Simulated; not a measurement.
# TiO₂: phonon calculation

TiO₂ (I4₁/amd, 6 atoms in the cell), computed with DFT, PBEsol, all-electron LAPW, scalar-relativistic; harmonic phonons by finite displacements, no spin polarisation.

The structure derives from an entry of the Crystallography Open Database. It belongs to a series of runs on one base structure; here: volume scaled by 1.020. Figures and captions count atoms from 1; the log counts them from 0 in places.

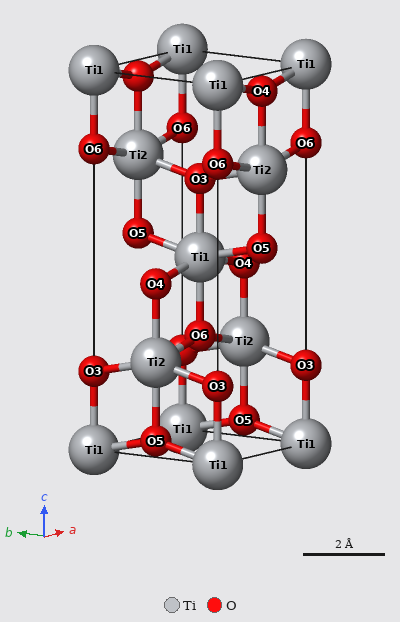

Figure 1. The structure as given in the input (ball-and-stick view of the cell 2 times as large as that of the calculation, set on its symmetry axes, seen at an oblique angle; atoms are numbered from 1 in the order of the input). Near neighbours in the crystal (not all of them lie inside the picture): Ti has 6 O at 1.94 to 1.99 Å; O has 3 Ti at 1.94 to 1.99 Å.

Input file:
```yaml
crystal:
  lattice:
    - [-1.89737500464, 1.89737500464, 4.80749988477]
    - [1.89737500464, -1.89737500464, 4.80749988477]
    - [1.89737500464, 1.89737500464, -4.80749988477]
  atoms:
    - { symbol: Ti, position: [0.0, 0.0, 0.0] }
    - { symbol: Ti, position: [0.75, 0.25, 0.5] }
    - { symbol: O, position: [0.206741004062, 0.206741004062, 0.0] }
    - { symbol: O, position: [0.956741004062, 0.456741004062, 0.5] }
    - { symbol: O, position: [0.543258995938, 0.043258995938, 0.5] }
    - { symbol: O, position: [0.793258995938, 0.793258995938, 0.0] }
kpoints:
  mp_grid: { grid: [8, 8, 8] }
scf:
  occupations: { method: fixed }
hamiltonian:
  xc: pbesol
  pseudopotentials: { kind: all_electron, lapw: { basis_error: 0.001 } }
phonons:
  supercell: [1, 1, 1]
```

Run as:
```bash
dft run input.yaml --threads 2 --pin off --max-ram 6144MiB --backend cpu --events-out ev --progress --plain --runs-dir out
```

The program's output:
```
LAPW: plane waves up to 10.700 Å⁻¹, error target 1.0e-3 eV per atom; small_component_spin mean_spin; O in spheres of 0.878 Å, 8 of its electrons in bands, Dirac shells []; Ti in spheres of 1.006 Å, 20 of its electrons in bands, Dirac shells [] (how accurate: hamiltonian.pseudopotentials.lapw.basis_error, Limitations)
Engine: dft, x86_64-unknown-linux-gnu
Pseudopotentials: kind: all_electron
Pseudopotential: Ti, LAPW, valence charge 20, lapw/all_electron/scalar/gaussian/Ti, Koelling and Harmon's equation, gaussian nucleus
Pseudopotential: O, LAPW, valence charge 8, lapw/all_electron/scalar/gaussian/O, Koelling and Harmon's equation, gaussian nucleus
Functional definition: PBEsol
  exchange = pbesol_x
  correlation = pbesol_c
davidson cushion auto → on  (no smearing: the cushion is to keep the highest requested band from converging to the state above it; pin scf.eigensolver.cushion to override)
Crystal: 6 atoms, lattice volume = 69.229 Å³
Basis set: ecut = 436.23835472569385 eV, 1453 PW (Γ), FFT grids on a1+a3, a2+a3, a3, exchange–correlation at level 2
Bands: 44, of which v1, the nominal top of the filled ones, is band 36 counted from 1 (35 counted from 0)
Symmetry: 16 space group operations
k-points: 59 of 512
Non-local potential: Ti, projectors of the file, none
Non-local potential: O, projectors of the file, none
Initial density: superposition of atomic densities (chi_scale 0.1, normalization cell, long waves kept (reshape's long-wave potential 0.00 eV rms))
Initial wavefunctions: plane waves of lowest kinetic energy (no species holds an atomic orbital)
Functional: x = pbesol(κ = 0.804, μ = 0.12345679012345678), c = pbesol(β = 0.046)
iter 1 solved again at ethr=2.82e-2 eV; its pass at ethr=1.00e-1 eV (dr2=2.03e1 eV) is discarded
SCF iter   1: F=—  HF=-54599.977368 eV  |F-HF|=—  |Δ(HF+E_count)|=         —  Δρ=1.64e-1  dr2=2.03e1  ethr=2.82e-2  ⟨swp⟩=2.0  Hψ=16908  notcnv=0
preconditioner: auto → Resta (q_TF=auto, 2.746 Å⁻¹)  ε∞=3.3  [insulator: Δε(μ)=6.196 eV  Ē_g=19.580 eV  n_scr=32 (ndim 8)  ℏωp=29.6 eV  f_vac=0.047  ε∞_Penn≈3.3]
SCF iter   2: F=—  HF=-54594.418484 eV  |F-HF|=—  |Δ(HF+E_count)|=    5.56e0  Δρ=1.10e-1  dr2=1.00e1  ethr=2.82e-2  ⟨swp⟩=3.0  Hψ=8368  notcnv=0
SCF iter   3: F=—  HF=-54591.408644 eV  |F-HF|=—  |Δ(HF+E_count)|=    3.01e0  Δρ=5.47e-2  dr2=2.35e0  ethr=1.39e-2  ⟨swp⟩=3.0  Hψ=8197  notcnv=0
iter 4 solved again at ethr=1.60e-4 eV; its pass at ethr=3.26e-3 eV (dr2=1.15e-1 eV) is discarded
SCF iter   4: F=—  HF=-54590.870566 eV  |F-HF|=—  |Δ(HF+E_count)|=         —  Δρ=1.15e-2  dr2=1.15e-1  ethr=1.60e-4  ⟨swp⟩=2.0  Hψ=14274  notcnv=0
the basis was enlarged: its passes take 274.0 KiB over the memory plan, 2 of 2 planned eigensolver slots
SCF iter   5: F=—  HF=-54590.943044 eV  |F-HF|=—  |Δ(HF+E_count)|=   7.25e-2  Δρ=1.47e-2  dr2=1.97e-1  ethr=1.59e-4  ⟨swp⟩=3.0  Hψ=8624  notcnv=0  recentre
SCF iter   6: F=—  HF=-54590.878568 eV  |F-HF|=—  |Δ(HF+E_count)|=   6.45e-2  Δρ=3.76e-3  dr2=1.50e-2  ethr=1.59e-4  ⟨swp⟩=3.0  Hψ=8492  notcnv=0
SCF iter   7: F=—  HF=-54590.874916 eV  |F-HF|=—  |Δ(HF+E_count)|=   3.65e-3  Δρ=1.19e-3  dr2=1.51e-3  ethr=2.08e-5  ⟨swp⟩=2.9  Hψ=8567  notcnv=0
SCF iter   8: F=—  HF=-54590.874598 eV  |F-HF|=—  |Δ(HF+E_count)|=   3.19e-4  Δρ=2.19e-4  dr2=4.93e-5  ethr=2.10e-6  ⟨swp⟩=3.0  Hψ=8739  notcnv=0
SCF iter   9: F=—  HF=-54590.874580 eV  |F-HF|=—  |Δ(HF+E_count)|=   1.78e-5  Δρ=7.05e-5  dr2=4.76e-6  ethr=6.84e-8  ⟨swp⟩=3.0  Hψ=8650  notcnv=0
SCF iter  10: F=—  HF=-54590.874578 eV  |F-HF|=—  |Δ(HF+E_count)|=   1.37e-6  Δρ=1.27e-5  dr2=1.50e-7  ethr=6.60e-9  ⟨swp⟩=3.0  Hψ=8711  notcnv=0
SCF iter  11: F=—  HF=-54590.874578 eV  |F-HF|=—  |Δ(HF+E_count)|=   4.12e-8  Δρ=1.32e-6  dr2=1.45e-9  ethr=2.08e-10  ⟨swp⟩=3.0  Hψ=8860  notcnv=0
SCF iter  12: F=-54590.874578 eV  HF=-54590.874578 eV  |F-HF|=9.46e-11  |Δ(HF+E_count)|=  2.62e-10  Δρ=2.08e-7  dr2=2.15e-11  ethr=1.66e-11 (applied; sched 2.02e-12)  ⟨swp⟩=2.0  Hψ=8437  notcnv=0
SCF 1 converged in 12 iterations: F = -54590.874578 eV  dr2 = 2.15e-11
Symmetry: 2 space group operations
k-points: 150 of 512 (time reversal used)
Initial density: handed on by an earlier stage of this run
Initial wavefunctions: plane waves of lowest kinetic energy (no species holds an atomic orbital; no wavefunctions were taken with the density)
iter 1 solved again at ethr=3.89e-7 eV; its pass at ethr=1.00e-1 eV (dr2=2.80e-4 eV) is discarded
SCF iter   1: F=—  HF=-54590.874329 eV  |F-HF|=—  |Δ(HF+E_count)|=         —  Δρ=6.13e-4  dr2=2.33e-4  ethr=3.89e-7  ⟨swp⟩=5.0  Hψ=53052  notcnv=0
preconditioner: auto → Resta (q_TF=auto, 2.746 Å⁻¹)  ε∞=7.2  [insulator: Δε(μ)=2.123 eV  Ē_g=10.122 eV  n_scr=32 (ndim 8)  ℏωp=25.2 eV  f_vac=0.173  ε∞_Penn≈7.2]
SCF iter   2: F=—  HF=-54590.874262 eV  |F-HF|=—  |Δ(HF+E_count)|=   6.67e-5  Δρ=3.33e-4  dr2=7.85e-5  ethr=3.24e-7  ⟨swp⟩=2.0  Hψ=21454  notcnv=0
SCF iter   3: F=—  HF=-54590.874246 eV  |F-HF|=—  |Δ(HF+E_count)|=   1.63e-5  Δρ=1.89e-4  dr2=2.78e-5  ethr=1.09e-7  ⟨swp⟩=3.0  Hψ=22253  notcnv=0
iter 4 solved again at ethr=2.42e-9 eV; its pass at ethr=3.86e-8 eV (dr2=1.74e-6 eV) is discarded
SCF iter   4: F=—  HF=-54590.874235 eV  |F-HF|=—  |Δ(HF+E_count)|=   1.01e-5  Δρ=4.53e-5  dr2=1.72e-6  ethr=2.42e-9  ⟨swp⟩=2.0  Hψ=36072  notcnv=0
SCF iter   5: F=—  HF=-54590.874236 eV  |F-HF|=—  |Δ(HF+E_count)|=   2.73e-7  Δρ=3.01e-5  dr2=7.43e-7  ethr=2.39e-9  ⟨swp⟩=3.0  Hψ=22693  notcnv=0
SCF iter   6: F=—  HF=-54590.874235 eV  |F-HF|=—  |Δ(HF+E_count)|=   2.81e-7  Δρ=8.23e-6  dr2=5.07e-8  ethr=1.03e-9  ⟨swp⟩=3.0  Hψ=21929  notcnv=0
SCF iter   7: F=—  HF=-54590.874236 eV  |F-HF|=—  |Δ(HF+E_count)|=   1.29e-8  Δρ=3.87e-6  dr2=1.23e-8  ethr=7.05e-11  ⟨swp⟩=2.0  Hψ=21451  notcnv=0
SCF iter   8: F=—  HF=-54590.874236 eV  |F-HF|=—  |Δ(HF+E_count)|=   6.97e-9  Δρ=1.85e-6  dr2=3.57e-9  ethr=1.72e-11 (applied; sched 1.71e-11)  ⟨swp⟩=3.0  Hψ=21852  notcnv=0
SCF iter   9: F=-54590.874236 eV  HF=-54590.874236 eV  |F-HF|=2.18e-10  |Δ(HF+E_count)|=   1.23e-9  Δρ=6.60e-7  dr2=4.14e-10  ethr=1.66e-11 (applied; sched 4.96e-12)  ⟨swp⟩=2.0  Hψ=21450  notcnv=0
SCF 2 converged in 9 iterations: F = -54590.874236 eV  dr2 = 4.14e-10
iter 1 solved again at ethr=3.90e-7 eV; its pass at ethr=1.00e-1 eV (dr2=2.81e-4 eV) is discarded
SCF iter   1: F=—  HF=-54590.874328 eV  |F-HF|=—  |Δ(HF+E_count)|=         —  Δρ=6.16e-4  dr2=2.37e-4  ethr=3.90e-7  ⟨swp⟩=5.0  Hψ=53059  notcnv=0
SCF iter   2: F=—  HF=-54590.874259 eV  |F-HF|=—  |Δ(HF+E_count)|=   6.85e-5  Δρ=3.35e-4  dr2=8.01e-5  ethr=3.29e-7  ⟨swp⟩=2.0  Hψ=21454  notcnv=0
SCF iter   3: F=—  HF=-54590.874243 eV  |F-HF|=—  |Δ(HF+E_count)|=   1.68e-5  Δρ=1.90e-4  dr2=2.82e-5  ethr=1.11e-7  ⟨swp⟩=3.0  Hψ=22270  notcnv=0
iter 4 solved again at ethr=2.46e-9 eV; its pass at ethr=3.92e-8 eV (dr2=1.77e-6 eV) is discarded
SCF iter   4: F=—  HF=-54590.874232 eV  |F-HF|=—  |Δ(HF+E_count)|=   1.03e-5  Δρ=4.57e-5  dr2=1.75e-6  ethr=2.46e-9  ⟨swp⟩=2.0  Hψ=36043  notcnv=0
SCF iter   5: F=—  HF=-54590.874233 eV  |F-HF|=—  |Δ(HF+E_count)|=   2.67e-7  Δρ=3.02e-5  dr2=7.45e-7  ethr=2.43e-9  ⟨swp⟩=3.0  Hψ=22588  notcnv=0
SCF iter   6: F=—  HF=-54590.874232 eV  |F-HF|=—  |Δ(HF+E_count)|=   2.83e-7  Δρ=8.25e-6  dr2=5.07e-8  ethr=1.04e-9  ⟨swp⟩=3.0  Hψ=21933  notcnv=0
SCF iter   7: F=—  HF=-54590.874232 eV  |F-HF|=—  |Δ(HF+E_count)|=   1.26e-8  Δρ=3.88e-6  dr2=1.23e-8  ethr=7.04e-11  ⟨swp⟩=2.0  Hψ=21450  notcnv=0
SCF iter   8: F=—  HF=-54590.874232 eV  |F-HF|=—  |Δ(HF+E_count)|=   6.85e-9  Δρ=1.83e-6  dr2=3.56e-9  ethr=1.72e-11 (applied; sched 1.71e-11)  ⟨swp⟩=3.0  Hψ=21827  notcnv=0
SCF iter   9: F=-54590.874232 eV  HF=-54590.874232 eV  |F-HF|=2.55e-10  |Δ(HF+E_count)|=   1.18e-9  Δρ=6.39e-7  dr2=3.93e-10  ethr=1.66e-11 (applied; sched 4.94e-12)  ⟨swp⟩=2.0  Hψ=21450  notcnv=0
SCF 3 converged in 9 iterations: F = -54590.874232 eV  dr2 = 3.93e-10
Symmetry: 1 space group operations
k-points: 260 of 512 (time reversal used)
iter 1 solved again at ethr=6.49e-7 eV; its pass at ethr=1.00e-1 eV (dr2=4.68e-4 eV) is discarded
SCF iter   1: F=—  HF=-54590.874272 eV  |F-HF|=—  |Δ(HF+E_count)|=         —  Δρ=6.22e-4  dr2=3.88e-4  ethr=6.49e-7  ⟨swp⟩=5.0  Hψ=91504  notcnv=0
preconditioner: auto → Resta (q_TF=auto, 2.746 Å⁻¹)  ε∞=7.2  [insulator: Δε(μ)=2.117 eV  Ē_g=10.120 eV  n_scr=32 (ndim 8)  ℏωp=25.2 eV  f_vac=0.173  ε∞_Penn≈7.2]
SCF iter   2: F=—  HF=-54590.874165 eV  |F-HF|=—  |Δ(HF+E_count)|=   1.07e-4  Δρ=3.53e-4  dr2=1.15e-4  ethr=5.39e-7  ⟨swp⟩=2.9  Hψ=37516  notcnv=0
SCF iter   3: F=—  HF=-54590.874138 eV  |F-HF|=—  |Δ(HF+E_count)|=   2.69e-5  Δρ=2.08e-4  dr2=5.01e-5  ethr=1.60e-7  ⟨swp⟩=2.9  Hψ=38185  notcnv=0
iter 4 solved again at ethr=6.31e-9 eV; its pass at ethr=6.96e-8 eV (dr2=4.54e-6 eV) is discarded
SCF iter   4: F=—  HF=-54590.874119 eV  |F-HF|=—  |Δ(HF+E_count)|=   1.95e-5  Δρ=6.49e-5  dr2=4.51e-6  ethr=6.31e-9  ⟨swp⟩=2.0  Hψ=62974  notcnv=0
SCF iter   5: F=—  HF=-54590.874118 eV  |F-HF|=—  |Δ(HF+E_count)|=   4.73e-7  Δρ=4.00e-5  dr2=1.43e-6  ethr=6.26e-9  ⟨swp⟩=2.4  Hψ=37321  notcnv=0
SCF iter   6: F=—  HF=-54590.874118 eV  |F-HF|=—  |Δ(HF+E_count)|=   2.98e-7  Δρ=1.63e-5  dr2=2.31e-7  ethr=1.98e-9  ⟨swp⟩=2.6  Hψ=37460  notcnv=0
SCF iter   7: F=—  HF=-54590.874118 eV  |F-HF|=—  |Δ(HF+E_count)|=   9.26e-9  Δρ=9.89e-6  dr2=9.22e-8  ethr=3.21e-10  ⟨swp⟩=2.0  Hψ=37180  notcnv=0
SCF iter   8: F=—  HF=-54590.874118 eV  |F-HF|=—  |Δ(HF+E_count)|=   4.86e-8  Δρ=4.12e-6  dr2=1.86e-8  ethr=1.28e-10  ⟨swp⟩=3.0  Hψ=37727  notcnv=0
SCF iter   9: F=—  HF=-54590.874118 eV  |F-HF|=—  |Δ(HF+E_count)|=   1.04e-8  Δρ=2.05e-6  dr2=4.55e-9  ethr=2.59e-11  ⟨swp⟩=3.0  Hψ=39338  notcnv=0
SCF iter  10: F=-54590.874118 eV  HF=-54590.874118 eV  |F-HF|=9.82e-10  |Δ(HF+E_count)|=  4.58e-10  Δρ=9.52e-7  dr2=7.78e-10  ethr=1.66e-11 (applied; sched 6.32e-12)  ⟨swp⟩=2.0  Hψ=37180  notcnv=0
SCF 4 converged in 10 iterations: F = -54590.874118 eV  dr2 = 7.78e-10
iter 1 solved again at ethr=5.58e-7 eV; its pass at ethr=1.00e-1 eV (dr2=4.02e-4 eV) is discarded
SCF iter   1: F=—  HF=-54590.874233 eV  |F-HF|=—  |Δ(HF+E_count)|=         —  Δρ=6.18e-4  dr2=3.83e-4  ethr=5.58e-7  ⟨swp⟩=5.0  Hψ=91781  notcnv=0
preconditioner: auto → Resta (q_TF=auto, 2.746 Å⁻¹)  ε∞=7.2  [insulator: Δε(μ)=2.128 eV  Ē_g=10.125 eV  n_scr=32 (ndim 8)  ℏωp=25.2 eV  f_vac=0.173  ε∞_Penn≈7.2]
SCF iter   2: F=—  HF=-54590.874126 eV  |F-HF|=—  |Δ(HF+E_count)|=   1.06e-4  Δρ=3.51e-4  dr2=1.14e-4  ethr=5.31e-7  ⟨swp⟩=2.9  Hψ=37516  notcnv=0
SCF iter   3: F=—  HF=-54590.874100 eV  |F-HF|=—  |Δ(HF+E_count)|=   2.68e-5  Δρ=2.04e-4  dr2=4.86e-5  ethr=1.59e-7  ⟨swp⟩=2.9  Hψ=38208  notcnv=0
iter 4 solved again at ethr=6.22e-9 eV; its pass at ethr=6.75e-8 eV (dr2=4.48e-6 eV) is discarded
SCF iter   4: F=—  HF=-54590.874081 eV  |F-HF|=—  |Δ(HF+E_count)|=   1.91e-5  Δρ=6.43e-5  dr2=4.44e-6  ethr=6.22e-9  ⟨swp⟩=2.0  Hψ=63034  notcnv=0
SCF iter   5: F=—  HF=-54590.874080 eV  |F-HF|=—  |Δ(HF+E_count)|=   4.46e-7  Δρ=4.00e-5  dr2=1.41e-6  ethr=6.17e-9  ⟨swp⟩=2.4  Hψ=37313  notcnv=0
SCF iter   6: F=—  HF=-54590.874080 eV  |F-HF|=—  |Δ(HF+E_count)|=   3.05e-7  Δρ=1.61e-5  dr2=2.25e-7  ethr=1.96e-9  ⟨swp⟩=2.6  Hψ=37441  notcnv=0
SCF iter   7: F=—  HF=-54590.874080 eV  |F-HF|=—  |Δ(HF+E_count)|=   1.47e-8  Δρ=9.88e-6  dr2=9.29e-8  ethr=3.12e-10  ⟨swp⟩=2.0  Hψ=37180  notcnv=0
SCF iter   8: F=—  HF=-54590.874080 eV  |F-HF|=—  |Δ(HF+E_count)|=   4.67e-8  Δρ=4.22e-6  dr2=1.96e-8  ethr=1.29e-10  ⟨swp⟩=2.9  Hψ=37584  notcnv=0
SCF iter   9: F=—  HF=-54590.874080 eV  |F-HF|=—  |Δ(HF+E_count)|=   1.12e-8  Δρ=2.01e-6  dr2=4.48e-9  ethr=2.73e-11  ⟨swp⟩=3.0  Hψ=39321  notcnv=0
SCF iter  10: F=-54590.874080 eV  HF=-54590.874080 eV  |F-HF|=1.00e-9  |Δ(HF+E_count)|=  5.38e-10  Δρ=9.50e-7  dr2=7.87e-10  ethr=1.66e-11 (applied; sched 6.22e-12)  ⟨swp⟩=2.0  Hψ=37180  notcnv=0
SCF 5 converged in 10 iterations: F = -54590.874080 eV  dr2 = 7.87e-10
SCF converged after 12 iterations
Free energy (F): -54590.874578 eV
Harris-Foulkes:  -54590.874578 eV  (|F-HF|=9.46e-11)
Internal energy: -54590.874578 eV  (E = F + TS)
E sigma→0 (E₀):  -54590.874578 eV
Fermi energy:    7.197085 eV
--- Per-component energies (eV) ---
  E_band       = -11676.695493
  E_kinetic    = 55011.042702
  E_xc         = -3144.912566
  E_electrostatic = -106457.004714  (all electrons and nuclei)
  E_smearing   = -0.000000  (= −TS)
  E_closure    = 0.000000  (closes the sum)
  E_atoms      = -54536.788326  (free atoms, spherical and without spin; not in F)
  Σ components = -54590.874578   (vs F -54590.874578, Δ=0.00e0)
  Basis errors (estimates in eV, not in F): energy 4.5e-4 per atom: plane waves 4.1e-4 (2.5e-4 summed), levels above the bands 0.0e0, relativity 7.2e-8, radial functions 3.8e-5, core shells 3.7e-13; eigenvalues (radial functions only) 2.0e-6; not estimated: angular momenta, meshes, grids; target (lapw.basis_error) 1.0e-3; muffin-tin radii O 0.878 Å, Ti 1.006 Å
--- Forces (eV/Å), atoms counted from 1 ---
  atom   1  Ti    -0.00000000     0.00000000     0.00000000
  atom   2  Ti     0.00000000    -0.00000000     0.00000000
  atom   3  O      0.00000000     0.00000000     0.00304331
  atom   4  O      0.00000000    -0.00000000     0.00304331
  atom   5  O      0.00000000     0.00000000    -0.00304331
  atom   6  O      0.00000000    -0.00000000    -0.00304331
  max |Σ_I F_I| component: 4.66e-18 eV/Å
--- Band table (eV; the first three rows and the last of 59) ---
  k-point 0: bands = ["-523.1148", "-523.1148", "-494.9554", "-494.9554", "-494.9554", "-494.9554", "-430.7160", "-430.7160", "-430.7092", "-430.7092", "-430.7092", "-430.7092", "-48.8700", "-48.8125", "-25.4533", "-25.2182", "-25.2182", "-25.1495", "-25.1495", "-25.0675", "-10.2921", "-9.2445", "-9.1376", "-8.7666", "3.2867", "3.3796", "3.3796", "3.8141", "5.1736", "5.1736", "5.2187", "6.4666", "6.4677", "6.4677", "6.7950", "6.7950", "9.3192", "10.0455", "11.2398", "11.2398", "11.2560", "11.2560", "12.2723", "12.5000"]
  k-point 1: bands = ["-523.1148", "-523.1148", "-494.9554", "-494.9554", "-494.9554", "-494.9554", "-430.7160", "-430.7160", "-430.7092", "-430.7092", "-430.7092", "-430.7092", "-48.8671", "-48.8141", "-25.4513", "-25.2451", "-25.2273", "-25.1648", "-25.1496", "-25.0630", "-10.1452", "-9.1577", "-9.0758", "-8.7271", "3.0852", "3.2203", "3.2608", "3.8355", "4.8868", "5.2964", "5.3675", "6.1070", "6.1434", "6.1454", "6.5320", "6.9583", "9.9331", "10.1251", "10.6748", "10.9885", "11.0158", "11.2120", "12.6786", "13.0217"]
  k-point 2: bands = ["-523.1148", "-523.1148", "-494.9554", "-494.9554", "-494.9554", "-494.9554", "-430.7160", "-430.7160", "-430.7092", "-430.7092", "-430.7092", "-430.7092", "-48.8594", "-48.8188", "-25.4463", "-25.3044", "-25.2483", "-25.2021", "-25.1450", "-25.0632", "-9.7594", "-8.9630", "-8.9156", "-8.6367", "2.6458", "2.9272", "3.1693", "4.0115", "4.4001", "4.7555", "4.8801", "5.2593", "5.4434", "6.2556", "6.6613", "7.0142", "10.1583", "10.3332", "10.7160", "10.9291", "10.9688", "11.5121", "12.9731", "13.8592"]
  k-point 58: bands = ["-523.1148", "-523.1148", "-494.9554", "-494.9554", "-494.9554", "-494.9554", "-430.7160", "-430.7160", "-430.7092", "-430.7092", "-430.7092", "-430.7092", "-48.8413", "-48.8413", "-25.2637", "-25.2637", "-25.2408", "-25.2408", "-25.1265", "-25.1265", "-9.7120", "-9.7120", "-9.0333", "-9.0333", "3.4617", "3.4617", "3.5508", "3.5508", "5.1916", "5.1916", "5.8876", "5.8876", "5.9964", "5.9964", "7.1372", "7.1372", "9.6696", "9.6696", "10.9813", "10.9813", "11.5274", "11.5274", "12.1549", "12.1549"]
--- Phonons: 4 displaced members + reference (amplitude 0.01 Å, Σ member SCF iterations 38) ---
  symmetry images taken by strict's conditions (phonons.symmetry_images: auto; settled by no image being taken that strict refuses)
  ASR residual: 4.630e-3 → 0.000e0 eV/Å²; symmetrization residual: 3.133e-3 eV/Å²
  largest component of a force at the reference: 3.0e-3 eV/Å
  ASR residual per site (eV/Å²): 4.63e-3 4.63e-3 4.23e-3 4.23e-3 4.23e-3 4.23e-3
  Γ frequencies (cm⁻¹): 0.00 0.00 0.00 111.71 111.71 176.52 176.52 206.35 206.35 316.25 364.71 391.59 391.59 480.52 504.11 530.03 596.81 596.81
  density of states and harmonic sums: on the 17×17×23 q-mesh, interpolated from the force constants of a 1×1×1 supercell (no non-analytic term)
  largest difference from the sums on the solved wave vectors: F 3.89e-1 eV, S 6.47e-4 and C_V 2.58e-4 eV/K
  zero-point energy: 0.348418 eV/cell   skipped modes (ω ≤ 0): 19, of them read as no rigid motion or as one in doubt: 16 (4.814e-3 modes/cell left out, lowest -19.80 cm⁻¹)   left out of the sums: 2.93e-4 of the cell's modes: C_V's classical limit lies that fraction below 3 k_B per atom; for a crystal, a wire or a layer, F and S can be off by more, and a phonons.interpolated_qmesh denser along its periods is the remedy for the sampling
```

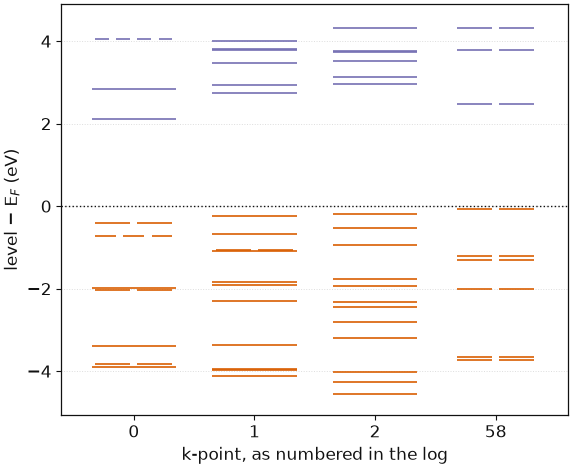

Figure 2. Kohn–Sham levels near the Fermi level (dotted) at the few k-points that the log prints; levels within 0.02 eV of each other stand side by side. Among these points the highest filled and lowest empty levels are 2.18 eV apart; the gap on the full mesh, 2.12 eV, has an edge at a point that isn't printed.

Summary:

- outcome: converged
- space group (tolerance 0.01 Å): I4₁/amd (141)
- electrons in bands (core shells apart): 72
- free energy: −54590.8746 eV
- Fermi energy: 7.197 eV
- gap on the k-point mesh: 2.12 eV
- largest force (length of the vector): 0.003 eV/Å
- hardware: 2 threads of Intel Xeon (Granite Rapids), 16 GiB of memory available, shared host
- wall time: 9 min (CPU time 18 min)
- peak memory: 2.1 GiB
